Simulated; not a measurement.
**SiC (Moissanite 3C) under biaxial strain, [111] free**

How do the gap, the valleys and the masses of SiC (Moissanite 3C) change in a film strained to its substrate, grown along [111]? The cell was relaxed beforehand at this level; its volume lies 0.1 % under that of the starting entry.

Calculated with an electronic-structure code; DFT r2SCAN, scalar-relativistic, plane waves, PAW; PAW set soft_1.

## 1. Starting point

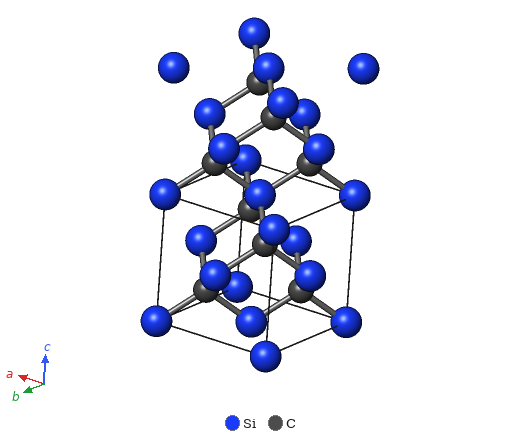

The cell as given, from a free direction (silicon blue, carbon dark grey). 1×1×2 cells are drawn. This picture shows the conventional cell, with its axes. Bonds to atoms that aren't drawn are left out. Some periodic images of atoms are drawn too.

## 2. Tight relaxation

The runs that follow take small differences, which need a base closer to rest than an ordinary relaxation gives.

Contents of input.yaml:

```yaml
crystal:
  lattice:
    - [0.0, 2.1783313211, 2.1783313211]
    - [2.1783313211, 0.0, 2.1783313211]
    - [2.1783313211, 2.1783313211, 0.0]
  atoms:
    - { symbol: Si, position: [0.0, 0.0, 0.0] }
    - { symbol: C, position: [0.75, 0.75, 0.75] }
kpoints:
  mp_grid: { grid: [8, 8, 8] }
hamiltonian:
  xc: r2scan
  pseudopotentials: { kind: paw, paw: { folder: soft_1 } }
scf:
  occupations: { method: fixed }
output:
  forces: true
  stress: true
  eigenvalues: true
relax:
  adjacent_minimum: "off"
  f_tol: 0.001
  max_steps: 60
  cell: { stress_tol: 0.01 }
```

Launch:

```sh
> dft run input.yaml --threads 4 --pin off --max-ram 9216MiB --backend cpu --events-out ev --progress --plain --runs-dir out
```

Numbers of over 12 decimals in the logs are rounded to 6 here.

Output:

```text
Engine: dft, x86_64-unknown-linux-gnu
Pseudopotentials: kind: paw
Pseudopotential: Si, paw, valence charge 4, recommended cutoff 500 eV (meta_gga), soft_1/Si.paw
Pseudopotential: C, paw, valence charge 4, recommended cutoff 500 eV (meta_gga), soft_1/C.paw
Functional definition: r2SCAN
  parameter k0 = 0.174
  parameter k1 = 0.065
  parameter a1 = 4.9479
[...]
--- Relaxed structure (1 steps of the walk, 1 accepted, 1 SCFs on fresh bases) ---
  F+E_penalty+E_count = -891.32933789 eV   max|allowed force component| = 3.423e-16 eV/Å   (the final SCF, on the basis selected at the relaxed cell)
  cell:  # Å, volume = 20.6729 Å³
    - [0.0, 2.1783313211, 2.1783313211]
    - [2.1783313211, 0.0, 2.1783313211]
    - [2.1783313211, 2.1783313211, 0.0]
  atoms:
    - { symbol: Si, position: [0.0, 0.0, 0.0] }
    - { symbol: C, position: [0.75, 0.75, 0.75] }
[key lines of the parts left out:]
SCF converged after 4 iterations
Free energy (F): -891.329338 eV
Fermi energy:    9.376792 eV
P = ⅓ Tr σ = -0.0030 GPa (-0.030 kbar)
```

Elapsed: 4 s, on 4 threads of Intel Xeon at 2.50GHz (Skylake/Cascade Lake), shared host; peak memory 0.37 GiB; 8.6 s of CPU time.

Little changed from the start: no atom moved by 0.005 Å and no cell edge by 0.1 %.

This step gave:

* free energy: -891.3293 eV
* pressure: -0.003011 GPa
* energy per atom: -445.6647 eV
* volume per atom: 10.34 Å³/atom
* VBM k: 0, 0, 0
* CBM k: 0, -0.5, -0.5
* gap on the ground-state mesh: 1.711 eV
* direct gap on the ground-state mesh: 5.051 eV

## 3. Cell, strain +0 %

A single point: the atoms stay put, and the electrons are solved self-consistently.

The unstrained member of the series.

input.yaml, the sections that differ from step 2:

```yaml
scf:
  occupations: { method: gaussian, width: 0.02 }
# crystal, kpoints, hamiltonian, output: as in step 2
# relax: removed
```

Output:

```text
[...]
Crystal: 2 atoms, lattice volume = 20.673 Å³
Basis set: ecut = 500 eV, 531 PW (Γ), exchange–correlation on 96×96×96 points (64 copies of the dense FFT grid, shifted against one another)
Bands: 8, of which v1, the nominal top of the filled ones, is band 4 counted from 1 (3 counted from 0)
Symmetry: 24 space group operations
[...]
k-points: 29 of 512 (time reversal used)
[...]
Free energy (F): -891.329338 eV
[...]
Internal energy: -891.329338 eV  (E = F + TS)
E sigma→0 (E₀):  -891.329338 eV
Fermi energy:    10.232056 eV
[...]
--- Stress (GPa, compression-positive) ---
       -0.003153       0.000000      -0.000000
        0.000000      -0.003153       0.000000
       -0.000000       0.000000      -0.003153
  P = ⅓ Tr σ = -0.0032 GPa (-0.032 kbar)
--- Band table (eV; the first three rows and the last of 29) ---
[...]
[key lines of the parts left out:]
SCF converged after 7 iterations
```

The job ended after 2.8 s (4 threads; peak memory 0.35 GiB).

The pressure is 0.00 GPa.

The run ends at a pressure of 0.00 GPa.

## 4. Band edges, strain +0 %

The curvature is taken from levels at small steps around each extremum, in 13 directions and at two step lengths.

input.yaml, the sections that differ from step 3:

```yaml
scf:
  occupations: { method: gaussian, width: 0.01 }
  n_extra_bands: 8
output:
  eigenvalues: true
  eigenstates:
    kpoints:
      - [0.0, -0.5, -0.5]
      - [0.0, -0.497226462, -0.497226462]
      - [0.002773538, -0.5, -0.497226462]
      - [0.002773538, -0.497226462, -0.5]
      - [0.001961187, -0.498038813, -0.496077626]
      - [-0.001961187, -0.498038813, -0.5]
      - [0.001961187, -0.496077626, -0.498038813]
      - [-0.001961187, -0.5, -0.498038813]
      [... 98 more points cut here ...]
checkpoint:
  read: start.run
  write: ck
  compress: false
  write_wavefunctions: false
  write_every: 100000
# crystal, kpoints, hamiltonian: as in step 3
```

Output:

```text
[...]
Crystal: 2 atoms, lattice volume = 20.673 Å³
Basis set: ecut = 500 eV, 531 PW (Γ), exchange–correlation on 96×96×96 points (64 copies of the dense FFT grid, shifted against one another)
Bands: 12, of which v1, the nominal top of the filled ones, is band 4 counted from 1 (3 counted from 0)
Symmetry: 24 space group operations
[...]
k-points: 29 of 512 (time reversal used)
[...]
Fermi energy:    10.232065 eV
[...]
--- Band table (eV; the first three rows and the last of 29) ---
  k-point 0: bands = [-6.8163, 9.3768, 9.3768, 9.3768, 16.1743, 17.2273, 17.2273, 17.2273, ... 4 higher]
  k-point 1: bands = [-6.5007, 7.8299, 9.1663, 9.1663, 16.4121, 17.5995, 17.5995, 17.8475, ... 4 higher]
  k-point 2: bands = [-5.5803, 4.9004, 8.7404, 8.7404, 15.9225, 17.8541, 17.8541, 19.5279, ... 4 higher]
  k-point 28: bands = [-1.5066, 2.1317, 4.1922, 4.5552, 15.0924, 19.4835, 19.6018, 19.8336, ... 4 higher]
[key lines of the parts left out:]
SCF converged after 2 iterations
Free energy (F): -891.329338 eV
```

Elapsed: 3.1 s, on 4 threads; peak memory 0.33 GiB; 8.9 s of CPU time.

Principal masses from central differences at 0.008 and 0.03 1/Å; none where several bands meet, where no mass tensor could be fitted or where the gap at the point is too small for a parabola. Band extrema:

```csv
band,point,k1,k2,k3,valleys in the zone,degeneracy,E - E_VBM (eV),direct gap there (eV),m1 (m_e),m2 (m_e),m3 (m_e),DOS mass of one valley (m_e),conductivity mass (m_e),non-parabolicity (1/eV)
conduction,X,0,-0.5,-0.5,3,1,1.71,5.051,0.226,0.226,0.641,0.32,0.288,-
valence,Γ,0,0,0,1,3,0,6.798,-,-,-,-,-,-
```

The gap is 1.710 eV. Spin–orbit coupling, left out, would remix the top valence bands.

## 5. Cell, strain -0.5 %

The strain in the plane is imposed. The free axis is adjusted in a few runs until its stress vanishes, with the ions relaxed where symmetry leaves them free; the last run is shown.

input.yaml, the sections that differ from step 4:

```yaml
crystal:
  lattice:
    - [0.0086596323, 2.1760992968, 2.1760992968]
    - [2.1760992968, 0.0086596323, 2.1760992968]
    - [2.1760992968, 2.1760992968, 0.0086596323]
  atoms:
    - { symbol: Si, position: [0.0, 0.0, 0.0] }
    - { symbol: C, position: [0.75, 0.75, 0.75] }
scf:
  occupations: { method: gaussian, width: 0.02 }
output:
  forces: true
  stress: true
  eigenvalues: true
relax:
  adjacent_minimum: "off"
  f_tol: 0.001
  max_steps: 60
# kpoints, hamiltonian: as in step 4
# checkpoint: removed
```

Output:

```text
[...]
-1.058563      -1.058563       2.099704
  P = ⅓ Tr σ = 2.0997 GPa (20.997 kbar)
--- Band table (eV; the first three rows and the last of 65) ---
[...]
--- Relaxed structure (4 steps of the walk, 4 accepted, 0 SCFs on fresh bases) ---
  F+E_penalty+E_count = -891.32732960 eV   max|allowed force component| = 1.459e-6 eV/Å
  atoms:
    - { symbol: Si, position: [-0.000181721, -0.000181721, -0.000181721] }
    - { symbol: C, position: [0.750182, 0.750182, 0.750182] }
[key lines of the parts left out:]
SCF converged after 2 iterations
Free energy (F): -891.327330 eV
Fermi energy:    10.352697 eV
```

Elapsed: 9.9 s, on 4 threads; peak memory 0.39 GiB.

Hardly anything moved in the relaxation; the energy changed by under 0.2 meV an atom.

With a free strain of +0.10 %, built into this cell, the stress on the free axis is gone.

## 6. Band edges, strain -0.5 %

Contents of input.yaml:

```yaml
crystal:
  lattice:
    - [0.0086596323, 2.1760992968, 2.1760992968]
    - [2.1760992968, 0.0086596323, 2.1760992968]
    - [2.1760992968, 2.1760992968, 0.0086596323]
  atoms:
    - { symbol: Si, position: [-0.0001817209, -0.0001817209, -0.0001817209] }
    - { symbol: C, position: [0.7501817209, 0.7501817209, 0.7501817209] }
kpoints:
  mp_grid: { grid: [8, 8, 8] }
hamiltonian:
  xc: r2scan
  pseudopotentials: { kind: paw, paw: { folder: soft_1 } }
scf:
  occupations: { method: gaussian, width: 0.01 }
  n_extra_bands: 8
output:
  eigenvalues: true
  eigenstates:
    kpoints:
      - [0.0, 0.5, 0.5]
      - [1.1026e-05, 0.502770696, 0.502770696]
      - [0.002770696, 0.500011026, 0.502770696]
      - [0.002770696, 0.502770696, 0.500011026]
      - [0.001966974, 0.501966974, 0.503918355]
      - [-0.001951381, 0.501951381, 0.5]
      - [0.001966974, 0.503918355, 0.501966974]
      - [-0.001951381, 0.5, 0.501951381]
      [... 151 more points cut here ...]
checkpoint:
  read: start.run
  write: ck
  compress: false
  write_wavefunctions: false
  write_every: 100000
```

Output:

```text
[...]
Crystal: 2 atoms, lattice volume = 20.486 Å³
Basis set: ecut = 500 eV, 531 PW (Γ), exchange–correlation on 96×96×96 points (64 copies of the dense FFT grid, shifted against one another)
Bands: 12, of which v1, the nominal top of the filled ones, is band 4 counted from 1 (3 counted from 0)
Symmetry: 6 space group operations
[...]
k-points: 65 of 512 (time reversal used)
[...]
Fermi energy:    10.352733 eV
[...]
--- Band table (eV; the first three rows and the last of 65) ---
  k-point 0: bands = [-6.7747, 9.4510, 9.5110, 9.5110, 16.3872, 17.3341, 17.4546, 17.4546, ... 4 higher]
  k-point 1: bands = [-6.4559, 7.9591, 9.2475, 9.2965, 16.5836, 17.7184, 17.8265, 18.0952, ... 4 higher]
  k-point 2: bands = [-5.5256, 5.0164, 8.8228, 8.8622, 16.0935, 17.9775, 18.0563, 19.7468, ... 4 higher]
  k-point 64: bands = [-3.1559, 0.5873, 8.4213, 8.4213, 15.6492, 17.3301, 17.3301, 20.5072, ... 4 higher]
[key lines of the parts left out:]
SCF converged after 2 iterations
Free energy (F): -891.327330 eV
```

Elapsed: 4.6 s, on 4 threads; peak memory 0.35 GiB; 15 s of CPU time.

Principal masses from central differences at 0.008 and 0.03 1/Å; none where several bands meet, where no mass tensor could be fitted or where the gap at the point is too small for a parabola; further search points (duplicates, points on the flank of a listed extremum, points without a mass tensor) are left out. Band extrema:

```csv
band,point,k1,k2,k3,valleys in the zone,degeneracy,E - E_VBM (eV),direct gap there (eV),m1 (m_e),m2 (m_e),m3 (m_e),DOS mass of one valley (m_e),conductivity mass (m_e),non-parabolicity (1/eV)
conduction,X,0,0.5,0.5,3,1,1.683,5.026,0.22,0.231,0.638,0.319,0.287,-
valence,Γ,0,0,0,1,2,0,6.876,-,-,-,-,-,-
```

The gap is 1.683 eV, -27 meV against the first member of the series.

## 7. Cell, strain +0.5 %

input.yaml, the sections that differ from step 6:

```yaml
crystal:
  lattice:
    - [-0.0086034982, 2.1806194795, 2.1806194795]
    - [2.1806194795, -0.0086034982, 2.1806194795]
    - [2.1806194795, 2.1806194795, -0.0086034982]
  atoms:
    - { symbol: Si, position: [0.0, 0.0, 0.0] }
    - { symbol: C, position: [0.75, 0.75, 0.75] }
scf:
  occupations: { method: gaussian, width: 0.02 }
output:
  forces: true
  stress: true
  eigenvalues: true
relax:
  adjacent_minimum: "off"
  f_tol: 0.001
  max_steps: 60
# kpoints, hamiltonian: as in step 6
# checkpoint: removed
```

Output:

```text
[...]
Crystal: 2 atoms, lattice volume = 20.861 Å³
Basis set: ecut = 500 eV, 531 PW (Γ), exchange–correlation on 96×96×96 points (64 copies of the dense FFT grid, shifted against one another)
Bands: 8, of which v1, the nominal top of the filled ones, is band 4 counted from 1 (3 counted from 0)
Symmetry: 6 space group operations
[...]
1.010966       1.010966      -2.021016
  P = ⅓ Tr σ = -2.0210 GPa (-20.210 kbar)
--- Band table (eV; the first three rows and the last of 65) ---
[...]
--- Relaxed structure (4 steps of the walk, 4 accepted, 0 SCFs on fresh bases) ---
  F+E_penalty+E_count = -891.32736721 eV   max|allowed force component| = 1.574e-4 eV/Å
  atoms:
    - { symbol: Si, position: [0.000169846, 0.000169846, 0.000169846] }
    - { symbol: C, position: [0.749830, 0.749830, 0.749830] }
[key lines of the parts left out:]
SCF converged after 2 iterations
Free energy (F): -891.327367 eV
Fermi energy:    10.139786 eV
```

It took 11 s on 4 threads; peak memory 0.39 GiB; 29 s of CPU time.

No atom moved by 0.005 Å in the relaxation.

With a free strain of -0.09 %, built into this cell, the stress on the free axis is gone.

## 8. Band edges, strain +0.5 %

Contents of input.yaml:

```yaml
crystal:
  lattice:
    - [-0.0086034982, 2.1806194795, 2.1806194795]
    - [2.1806194795, -0.0086034982, 2.1806194795]
    - [2.1806194795, 2.1806194795, -0.0086034982]
  atoms:
    - { symbol: Si, position: [0.0001698458, 0.0001698458, 0.0001698458] }
    - { symbol: C, position: [0.7498301542, 0.7498301542, 0.7498301542] }
kpoints:
  mp_grid: { grid: [8, 8, 8] }
hamiltonian:
  xc: r2scan
  pseudopotentials: { kind: paw, paw: { folder: soft_1 } }
scf:
  occupations: { method: gaussian, width: 0.01 }
  n_extra_bands: 8
output:
  eigenvalues: true
  eigenstates:
    kpoints:
      - [0.0, 0.5, 0.5]
      - [-1.0954e-05, 0.502776451, 0.502776451]
      - [0.002776451, 0.499989046, 0.502776451]
      - [0.002776451, 0.502776451, 0.499989046]
      - [0.001955501, 0.501955501, 0.503926495]
      - [-0.001970993, 0.501970993, 0.5]
      - [0.001955501, 0.503926495, 0.501955501]
      - [-0.001970993, 0.5, 0.501970993]
      [... 98 more points cut here ...]
checkpoint:
  read: start.run
  write: ck
  compress: false
  write_wavefunctions: false
  write_every: 100000
```

Output:

```text
[...]
Crystal: 2 atoms, lattice volume = 20.861 Å³
Basis set: ecut = 500 eV, 531 PW (Γ), exchange–correlation on 96×96×96 points (64 copies of the dense FFT grid, shifted against one another)
Bands: 12, of which v1, the nominal top of the filled ones, is band 4 counted from 1 (3 counted from 0)
Symmetry: 6 space group operations
[...]
k-points: 65 of 512 (time reversal used)
[...]
Fermi energy:    10.139884 eV
[...]
--- Band table (eV; the first three rows and the last of 65) ---
  k-point 0: bands = [-6.8574, 9.2452, 9.2452, 9.3006, 15.9376, 17.0034, 17.0034, 17.1460, ... 4 higher]
  k-point 1: bands = [-6.5451, 7.7022, 9.0387, 9.0839, 16.2242, 17.3754, 17.4780, 17.6236, ... 4 higher]
  k-point 2: bands = [-5.6345, 4.7861, 8.6210, 8.6568, 15.7482, 17.6532, 17.7310, 19.3143, ... 4 higher]
  k-point 64: bands = [-3.2196, 0.4997, 8.1182, 8.1182, 15.0685, 16.9112, 16.9112, 20.1108, ... 4 higher]
[key lines of the parts left out:]
SCF converged after 2 iterations
Free energy (F): -891.327367 eV
```

Elapsed: 4.2 s, on 4 threads; peak memory 0.34 GiB; 13 s of CPU time.

Principal masses from central differences at 0.008 and 0.03 1/Å; none where several bands meet, where no mass tensor could be fitted or where the gap at the point is too small for a parabola. Band extrema:

```csv
band,point,k1,k2,k3,valleys in the zone,degeneracy,E - E_VBM (eV),direct gap there (eV),m1 (m_e),m2 (m_e),m3 (m_e),DOS mass of one valley (m_e),conductivity mass (m_e),non-parabolicity (1/eV)
conduction,X,0,0.5,0.5,3,1,1.679,5.003,0.221,0.232,0.644,0.321,0.289,-
valence,Γ,0,0,0,1,1,0,6.637,0.2,1.66,1.66,0.82,0.483,-
```

The gap is 1.679 eV, -32 meV against the first member of the series.

## 9. Cell, strain -1 %

input.yaml, the sections that differ from step 8:

```yaml
crystal:
  lattice:
    - [0.0172730295, 2.1738210373, 2.1738210373]
    - [2.1738210373, 0.0172730295, 2.1738210373]
    - [2.1738210373, 2.1738210373, 0.0172730295]
  atoms:
    - { symbol: Si, position: [0.0, 0.0, 0.0] }
    - { symbol: C, position: [0.75, 0.75, 0.75] }
scf:
  occupations: { method: gaussian, width: 0.02 }
output:
  forces: true
  stress: true
  eigenvalues: true
relax:
  adjacent_minimum: "off"
  f_tol: 0.001
  max_steps: 60
# kpoints, hamiltonian: as in step 8
# checkpoint: removed
```

Output:

```text
[...]
Crystal: 2 atoms, lattice volume = 20.300 Å³
Basis set: ecut = 500 eV, 531 PW (Γ), exchange–correlation on 96×96×96 points (64 copies of the dense FFT grid, shifted against one another)
Bands: 8, of which v1, the nominal top of the filled ones, is band 4 counted from 1 (3 counted from 0)
Symmetry: 6 space group operations
[...]
-2.153237      -2.153237       4.306284
  P = ⅓ Tr σ = 4.3063 GPa (43.063 kbar)
--- Band table (eV; the first three rows and the last of 65) ---
[...]
--- Relaxed structure (4 steps of the walk, 4 accepted, 0 SCFs on fresh bases) ---
  F+E_penalty+E_count = -891.32117953 eV   max|allowed force component| = 2.320e-4 eV/Å
  atoms:
    - { symbol: Si, position: [-0.000373913, -0.000373913, -0.000373913] }
    - { symbol: C, position: [0.750374, 0.750374, 0.750374] }
[key lines of the parts left out:]
SCF converged after 2 iterations
Free energy (F): -891.321180 eV
Fermi energy:    10.475043 eV
```

Run time: 9.9 s. Hardware: 4 threads; peak memory 0.39 GiB.

No atom moved by 0.005 Å in the relaxation.

With a free strain of +0.19 %, built into this cell, the stress on the free axis is gone.

(Continued in part 2 of 3.)

[Launcher and loader lines and one remark on files are left out of these logs.]

[Logs are printed without paths, hosts, clocks, repeated set-up lines and the standing remarks that a program may print on its own settings, such as how far it seeks lower states.]

[Hosts, paths, dates, database ids (printed as entryN), source tags and the programs' standing remarks are cut or masked in the printed files.]
